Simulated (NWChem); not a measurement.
## NMR shielding calculation of GeH$_{2}$ (part 1 of 3)

The run: NMR shielding calculation of GeH$_{2}$, SMILES [GeH2]. Method and program: PBE/6-311G*, RKS, COSMO solvent chlorobenzene (NWChem 7.3.0).

The geometry comes from this level: PBE0-D4/def2-TZVP.

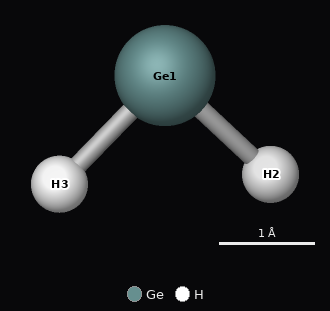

The structure as given in the input (ball-and-stick view, seen at a tilt; atoms are numbered from 1 in the order of the input). Sticks mark near contacts. Bond lengths as drawn: Ge–H 1.59 Å.

The input
```
start geh2
memory total 2200 mb
charge 0

geometry units atomic noautosym nocenter noautoz
 Ge  -1.07733286   0.76552805  -0.49832078
 H    1.47965556   1.40520035   0.96187060
 H   -0.40232269  -2.17072840  -0.46354982
end

basis spherical bse
 * library 6-311G*
end

cosmo
 solvent clbenzen
end

dft
 xc xpbe96 cpbe96
 mult 1
 grid medium
 maxiter 150
 mulliken
end

property
 shielding
end

task dft property
```

Launched with:
```bash
nwchem geh2.nw > geh2.out
```

Output
```
Northwest Computational Chemistry Package (NWChem) 7.3.0
             --------------------------------------------------------

           Job information
           ---------------

    nwchem branch   = 7.3.0
    use scalapack   = T
    input           = geh2.nw
    prefix          = geh2.
    data base       = ./geh2.db
    status          = startup
    nproc           =        1

           Memory information
           ------------------

    heap     =     72089598 doubles =      550.0 Mbytes
    stack    =     72089595 doubles =      550.0 Mbytes
    global   =    144179200 doubles =     1100.0 Mbytes (distinct from heap & stack)
    total    =    288358393 doubles =     2200.0 Mbytes
    verify   = yes
    hardfail = no

           Directory information
           ---------------------

  0 permanent = .
  0 scratch   = .

                                NWChem Input Module
                                -------------------

                             Geometry "geometry" -> ""
                             -------------------------

 Output coordinates in a.u. (scale by  1.000000000 to convert to a.u.)

  No.       Tag          Charge          X              Y              Z
 ---- ---------------- ---------- -------------- -------------- --------------
    1 Ge                  32.0000    -1.07733286     0.76552805    -0.49832078
    2 H                    1.0000     1.47965556     1.40520035     0.96187060
    3 H                    1.0000    -0.40232269    -2.17072840    -0.46354982

      Atomic Mass
      -----------

      Ge                73.921900
      H                  1.007825

 Effective nuclear repulsion energy (a.u.)      21.4737020336

            Nuclear Dipole moment (a.u.)
            ----------------------------
        X                 Y               Z
 ---------------- ---------------- ----------------
   -33.3973186500    23.7313695500   -15.4479441800

            XYZ format geometry
            -------------------
     3
 geometry
 Ge                   -0.57010004     0.40510003    -0.26370002
 H                     0.78300006     0.74360006     0.50900004
 H                    -0.21290001    -1.14870008    -0.24530002

 ==============================================================================
                                internuclear distances
 ------------------------------------------------------------------------------
       center one      |      center two      | atomic units |       a.u.
 ------------------------------------------------------------------------------
    2 H                |   1 Ge               |     3.01323  |     3.01323
    3 H                |   1 Ge               |     3.01305  |     3.01305
 ------------------------------------------------------------------------------
                         number of included internuclear distances:          2
 ==============================================================================

 ==============================================================================
                                 internuclear angles
 ------------------------------------------------------------------------------
        center 1       |       center 2       |       center 3       |  degrees
 ------------------------------------------------------------------------------
    2 H                |   1 Ge               |   3 H                |    90.64
 ------------------------------------------------------------------------------
                            number of included internuclear angles:          1
 ==============================================================================

 Summary of "ao basis" -> "" (spherical)
 ------------------------------------------------------------------------------
       Tag                 Description            Shells   Functions and Types
 ---------------- ------------------------------  ------  ---------------------
 *                          6-311G*                   on all atoms

  pbe96 is a nonlocal functional; adding pw91lda local functional.
                              NWChem Property Module
                              ----------------------

  itol2e modified to match energy
  convergence criterion.

                                 NWChem DFT Module
                                 -----------------

                      Basis "ao basis" -> "ao basis" (spherical)
                      -----
  [basis functions not shown]

 Summary of "ao basis" -> "ao basis" (spherical)
 ------------------------------------------------------------------------------
       Tag                 Description            Shells   Functions and Types
 ---------------- ------------------------------  ------  ---------------------
 Ge                         6-311G*                 18       44   8s7p3d
 H                          6-311G*                  3        3   3s

 Summary of "ao basis" -> "ao basis" (spherical)
 ------------------------------------------------------------------------------
       Tag                 Description            Shells   Functions and Types
 ---------------- ------------------------------  ------  ---------------------
 Ge                         6-311G*                 18       44   8s7p3d
 H                          6-311G*                  3        3   3s

 in cosmo_initialize ...
 calling solv_data for solv:clbenzen

 solvent parameters
 solvname_short: clbenzen
 solvname_long:  chlorobenzene
 dielec:        5.6968

          ---------------
          -cosmo- solvent
          ---------------
 Cosmo: York-Karplus, doi: 10.1021/jp992097l
 dielectric constant -eps-     =   5.70
 screen = (eps-1)/(eps    )    =   0.82446
 surface charge correction     = lagrangian

   van der Waals surface
 --------------------------

 ---------- ATOMIC COORDINATES (A.U.) ------------ VDWR(ANG.) --
     1   -1.07733286    0.76552805   -0.49832078     2.223
     2    1.47965556    1.40520035    0.96187060     1.300
     3   -0.40232269   -2.17072840   -0.46354982     1.300
 number of segments per atom =         32
 number of   points per atom =         32
 atom (   nspa,  nppa )
 ----------------------
    1 (     28,     0 )       0
    2 (     17,     0 )       0
    3 (     18,     0 )       0
 number of -cosmo- surface points =       63
 molecular surface =     66.725 angstrom**2
 molecular volume  =     50.080 angstrom**3
 G(cav/disp)       =      1.194 kcal/mol
 -lineq- algorithm             =   0
 -bem- low  level              =   2
 -bem- from -octahedral-
 gaussian surface charge width =   4.50000
 degree of switching           =   1.00000
 switching function tolerance  =   0.00010
 atomic radii =
 --------------
    1 32.000  2.223
    2  1.000  1.300
    3  1.000  1.300
 ...... end of -cosmo- initialization ......

  Caching 1-el integrals
  itol2e modified to match energy
  convergence criterion.

            General Information
            -------------------
          SCF calculation type: DFT
          Wavefunction type:  closed shell.
          No. of atoms     :     3
          No. of electrons :    34
           Alpha electrons :    17
            Beta electrons :    17
          Charge           :     0
          Spin multiplicity:     1
          Use of symmetry is: off; symmetry adaption is: off
          Maximum number of iterations: 150
          AO basis - number of functions:    50
                     number of shells:    24
          Convergence on energy requested:  1.00D-07
          Convergence on density requested:  1.00D-05
          Convergence on gradient requested:  5.00D-04

              XC Information
              --------------
          PerdewBurkeErnzerhof Exchange Functional  1.000
            Perdew 1991 LDA Correlation Functional  1.000 local
           PerdewBurkeErnz. Correlation Functional  1.000 non-local

             Grid Information
             ----------------
          Grid used for XC integration:  fine
          Radial quadrature: Mura-Knowles
          Angular quadrature: Lebedev.
          Tag              B.-S. Rad. Rad. Pts. Rad. Cut. Ang. Pts.
          ---              ---------- --------- --------- ---------
          Ge                  1.25      140           8.0       974
          H                   0.35       60           8.0       590
          Grid pruning is: on
          Number of quadrature shells:   260
          Spatial weights used:  Erf1

          Convergence Information
          -----------------------
          Convergence aids based upon iterative change in
          total energy or number of iterations.
          Levelshifting, if invoked, occurs when the
          HOMO/LUMO gap drops below (HL_TOL):  1.00D-02
          DIIS, if invoked, will attempt to extrapolate
          using up to (NFOCK): 10 stored Fock matrices.

                    Damping( 0%)  Levelshifting(0.5)       DIIS
                  --------------- ------------------- ---------------
          dE  on:    start            ASAP                start
          dE off:    2 iters        150 iters           150 iters

      Screening Tolerance Information
      -------------------------------
          Density screening/tol_rho:  1.00D-11
          AO Gaussian exp screening on grid/accAOfunc:  16
          CD Gaussian exp screening on grid/accCDfunc:  20
          XC Gaussian exp screening on grid/accXCfunc:  20
          Schwarz screening/accCoul:  1.00D-08

      Superposition of Atomic Density Guess
      -------------------------------------

 Sum of atomic energies:       -2076.26351058

      Non-variational initial energy
      ------------------------------

 Total energy =   -2076.230100
 1-e energy   =   -2938.401752
 2-e energy   =     840.697950
 HOMO         =      -0.237720
 LUMO         =      -0.089395

   Time after variat. SCF:      0.2

     ---------------------------------------------
      Total Density - Mulliken Population Analysis
     ---------------------------------------------

    Atom       Charge   Shell Charges
 -----------   ------   -------------------------------------------------------
    1 Ge  32    31.74   0.77  1.19  1.04  0.94  0.87  1.17  1.16  0.74  0.50  5.48  4.50  1.48  0.54  0.80  0.50  8.16  1.79  0.12
    2 H    1     1.13   0.23  0.57  0.33
    3 H    1     1.13   0.23  0.57  0.33
   Time prior to 1st pass:      0.2

 Grid_pts file          = ./geh2.gridpts.0
 Record size in doubles =  12289        No. of grid_pts per rec  =   3070
 Max. records in memory =     92        Max. recs in file   = *********

           Memory utilization after 1st SCF pass:
           Heap Space remaining (MW):       37.40            37401718
          Stack Space remaining (MW):       72.09            72089188

   convergence    iter        energy       DeltaE   RMS-Dens  Diis-err    time
 ---------------- ----- ----------------- --------- --------- ---------  ------
     COSMO gas phase
 d= 0,ls=0.0,diis     1  -2077.7567091636 -2.10D+03  1.17D-02  3.88D+00     0.6
 d= 0,ls=0.0,diis     2  -2077.7767301872 -2.00D-02  7.56D-03  1.03D-01     1.0
 d= 0,ls=0.0,diis     3  -2077.7785391530 -1.81D-03  3.06D-03  9.22D-02     1.4
 d= 0,ls=0.0,diis     4  -2077.7834714256 -4.93D-03  5.68D-04  7.01D-04     1.7
 d= 0,ls=0.0,diis     5  -2077.7835326458 -6.12D-05  1.39D-04  3.97D-05     2.1
  Resetting Diis
 d= 0,ls=0.0,diis     6  -2077.7835380646 -5.42D-06  2.38D-05  1.14D-06     2.4
 d= 0,ls=0.0,diis     7  -2077.7835383377 -2.73D-07  8.28D-07  8.23D-10     2.8
 d= 0,ls=0.0,diis     8  -2077.7835383378 -9.82D-11  4.60D-07  3.08D-10     3.2

           Memory utilization after 1st SCF pass:
           Heap Space remaining (MW):       37.40            37401430
          Stack Space remaining (MW):       72.09            72089188

   convergence    iter        energy       DeltaE   RMS-Dens  Diis-err    time
 ---------------- ----- ----------------- --------- --------- ---------  ------
     COSMO solvation phase
 d= 0,ls=0.0,diis     1  -2077.7866688976 -3.13D-03  1.16D-03  4.96D-04     3.5
 d= 0,ls=0.0,diis     2  -2077.7868275156 -1.59D-04  4.27D-04  1.75D-04     4.0
 d= 0,ls=0.0,diis     3  -2077.7868521938 -2.47D-05  6.42D-05  9.67D-05     4.4
 d= 0,ls=0.0,diis     4  -2077.7868561800 -3.99D-06  3.59D-05  3.20D-06     4.8
 d= 0,ls=0.0,diis     5  -2077.7868564829 -3.03D-07  7.20D-06  7.92D-08     5.2
 d= 0,ls=0.0,diis     6  -2077.7868564958 -1.28D-08  8.23D-07  2.60D-09     5.7

         Total DFT energy =    -2077.786856495753
      One electron energy =    -2937.692439640304
           Coulomb energy =      917.877883457278
    Exchange-Corr. energy =      -79.370264311925
 Nuclear repulsion energy =       21.473702033599

             COSMO energy =       -0.075738034401

 Numeric. integr. density =       33.999999895981

     Total iterative time =      5.4s

                                   COSMO solvation results
                                   -----------------------

                 gas phase energy =     -2077.783538337784
                 sol phase energy =     -2077.786856495753
 (electrostatic) solvation energy =         0.003318157970 (    2.08 kcal/mol)

                       DFT Final Molecular Orbital Analysis
                       ------------------------------------

 Vector    1  Occ=2.000000D+00  E=-3.970525D+02
              MO Center= -5.7D-01,  4.1D-01, -2.6D-01, r^2= 8.6D-04
   Bfn.  Coefficient  Atom+Function         Bfn.  Coefficient  Atom+Function
  ----- ------------  ---------------      ----- ------------  ---------------
     2      0.661663  1 Ge s                  1      0.401485  1 Ge s

 Vector    2  Occ=2.000000D+00  E=-4.917290D+01
              MO Center= -5.7D-01,  4.1D-01, -2.6D-01, r^2= 1.5D-02
   Bfn.  Coefficient  Atom+Function         Bfn.  Coefficient  Atom+Function
  ----- ------------  ---------------      ----- ------------  ---------------
     4      0.563992  1 Ge s                  3      0.551725  1 Ge s
     2     -0.371333  1 Ge s                  1     -0.131609  1 Ge s
     5      0.061325  1 Ge s

 Vector    3  Occ=2.000000D+00  E=-4.378934D+01
              MO Center= -5.7D-01,  4.1D-01, -2.6D-01, r^2= 1.2D-02
   Bfn.  Coefficient  Atom+Function         Bfn.  Coefficient  Atom+Function
  ----- ------------  ---------------      ----- ------------  ---------------
    14      0.806665  1 Ge pz                12     -0.437351  1 Ge px
    11      0.116996  1 Ge pz                13     -0.090763  1 Ge py
     9     -0.063432  1 Ge px
```

Timing: the NWChem run behind this (3 atoms in its input) needed 11 s of wall time on one thread of Intel Xeon at 2.8 GHz (Skylake/Cascade Lake). The host was shared, so the time is rough.
